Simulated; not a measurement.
# AlO (quartet): inputs that go wrong at distance Al1–O2 = 1.784 Å

2 inputs are run for AlO (quartet) as typed; the log has to tell whether the result can be used and what must change.

Method: the settings change from run to run; program: unnamed code, Gaussian basis.

32 further runs of the same task are left out: 10 for a known fault of the program, 16 that didn't finish, 6 set aside as unsound or not needed.

### 1 The geometry

The geometry derives from a PBE0/def2-TZVP stationary point (not a proven minimum). One bond is set to the value named and the two fragments are kept rigid.

2 atoms, charge 0, spin multiplicity 4.

Atoms are counted from 1 here; the program's logs count them from 0.

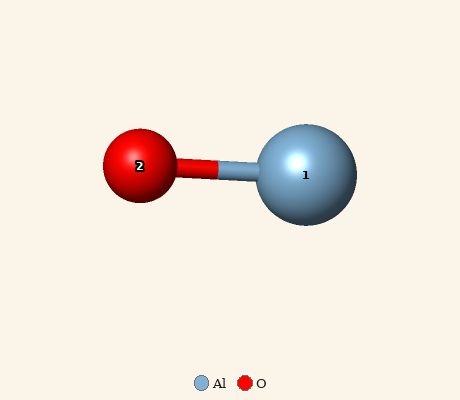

The geometry (aluminium light blue, oxygen red); atoms are numbered from 1 in the order of the file.

### 2 Try 1

Input file in.yaml:

```yaml
crystal:
  periodic: [false, false, false]
  atoms:
    - {symbol: Al, position_ang: [0.000000, 0.000000, 0.000000]}
    - {symbol: O, position_ang: [0.000000, 0.000000, 1.784100]}
basis:
  gaussian: {orbitals: 6-31G}
correlation: {active_space: {window: {electrons: 5, orbitals: 5}}}
magnetization: {spin_polarized: true, initial_magnetization: 3}
```

Command:

```bash
$ dft run in.yaml --threads 1 --pin off --events-out ev --progress --plain --max-ram 2393MiB
```

Standard output:

```text
Error: invalid value for `correlation.active_space`: it starts from restricted Hartree–Fock orbitals; set hamiltonian.xc: hf without magnetization.spin_polarized
```

Wall time 0.03 s (1 thread of Arm Neoverse V2, shared host).

Diagnosis: The run was refused. An active space is asked on unrestricted orbitals. Cure: drop spin_polarized: true.

### 3 Try 2

Input file in.yaml:

```yaml
crystal:
  periodic: [false, false, false]
  atoms:
    - {symbol: Al, position_ang: [0.000000, 0.000000, 0.000000]}
    - {symbol: O, position_ang: [0.000000, 0.000000, 0.944146]}
basis:
  gaussian: {orbitals: "6-31++G**"}
magnetization: {spin_polarized: true, initial_magnetization: 3}
hamiltonian: {xc: {name: B3LYP}}
correlation: {method: ccsd, electrons: all}
accuracy: high
output: {forces: true}
```

The command is unchanged.

Standard output, cut to the lines that bear on the results:

```text
Functional definition: B3LYP
  name "B3LYP"
  cite "Stephens, Devlin, Chabalowski & Frisch, J. Phys. Chem. 98, 11623 (1994) doi:10.1021/j100096a001"
  cite "Becke, Phys. Rev. A 38, 3098 (1988) doi:10.1103/PhysRevA.38.3098"
  cite "Lee, Yang & Parr, Phys. Rev. B 37, 785 (1988) doi:10.1103/PhysRevB.37.785"
  cite "Vosko, Wilk & Nusair, Can. J. Phys. 58, 1200 (1980) doi:10.1139/p80-159"
[...]
647 factors; integrals over basis functions are off by at most 3.9e-9 eV
[...]
mean field -8600.61366136 eV, -316.0667223498 hartree, gradient 1.9e-8 eV, S^2 3.752130; 2 other end points of the search recorded, 0 dependent functions left out
reference -8577.81847959 eV, -315.2290148706 hartree; 12, 9 occupied and 30, 33 virtual orbitals, 647 factors
second order -4.41229177 eV of doubles, -0.21750473 eV of singles
cycle   1  -4.77470967 eV  change   -1.5e-1 eV  update   4.5e-2
[...]
cycle  20  -4.90122090 eV  change   9.0e-10 eV  update   2.1e-9
[...]
Total energy: -8582.71970049 eV, -315.4091314165 hartree
Atom 0 at     0.000000     0.000000     0.000000 Å, force     0.000000     0.000000  -193.393037 eV/Å
Atom 1 at     0.000000     0.000000     0.944146 Å, force    -0.000000    -0.000000   193.393037 eV/Å
Dipole moment:    -0.000000    -0.000000     0.249513 e Å
```

Run time: 13 s. Hardware: 1 thread of Arm Neoverse V2, shared host.

Diagnosis: The run converged, which proves nothing about the input. The coordinates are scaled by the bohr-ångström factor. The shortest distance is 0.94 Å, against 1.78 Å in the geometry of step 1. Its energy belongs to another geometry. Fix: restore the coordinates in ångström.

### 4 Summary

```
try              level      ended                                                   cause    time
  1  CASSCF(5,5)/6-31G    refused       an active space is asked on unrestricted orbitals  0.03 s
  2     CCSD/6-31++G**  converged  the coordinates are scaled by the bohr-ångström factor    13 s
```

1 refused, 1 converged. The input that converges on a wrong geometry or spin is the dangerous one: no error points at it, so geometry and ⟨S²⟩ have to be checked.
